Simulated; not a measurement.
# CsH: thermal expansion from first principles

CsH (space group Fm3̄m, No. 225), a = 6.097 Å. Computed with LDA phonons in the quasi-harmonic approximation.

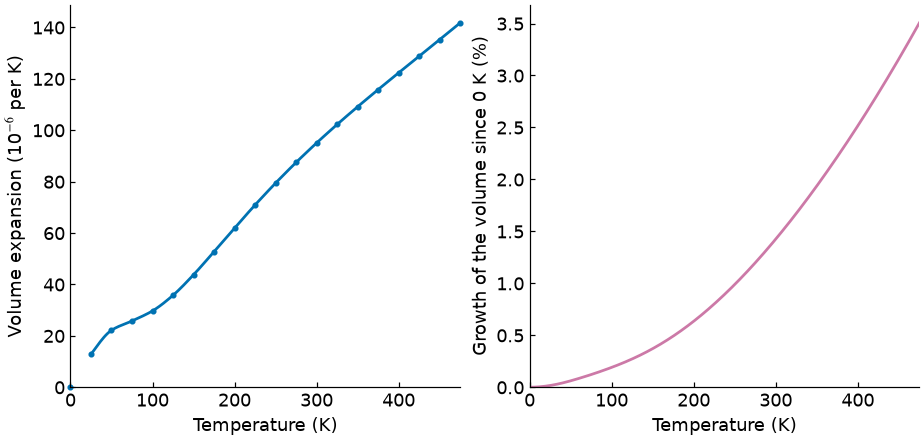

At 300 K the volume grows by 95.0 × 10⁻⁶ per kelvin, which is 31.7 × 10⁻⁶ for a length. From 0 to 475 K the volume grows by 3.51 % in all. The quasi-harmonic approximation behind this lets the phonons depend on the volume and on nothing else, which fails near melting.

Wall times in the study that this comes from, which may hold more runs than are used here (unnamed code, LDA, CsH, 2 atoms), all on 2 threads of Arm Neoverse V2, shared host:

| run | k-mesh | cutoff | q-mesh | runs | wall time |
| --- | --- | --- | --- | --- | --- |
| SCF | 6×6×6 | 420 eV | – | 1 | 0.76 s |
| cell relaxation | 8×8×8 | 420 eV | – | 3 | 1.9 to 5 s each |
| DFPT phonons and thermal expansion | 8×8×8 | 487.2 eV | 2×2×2 | 1 | 4.2 min |
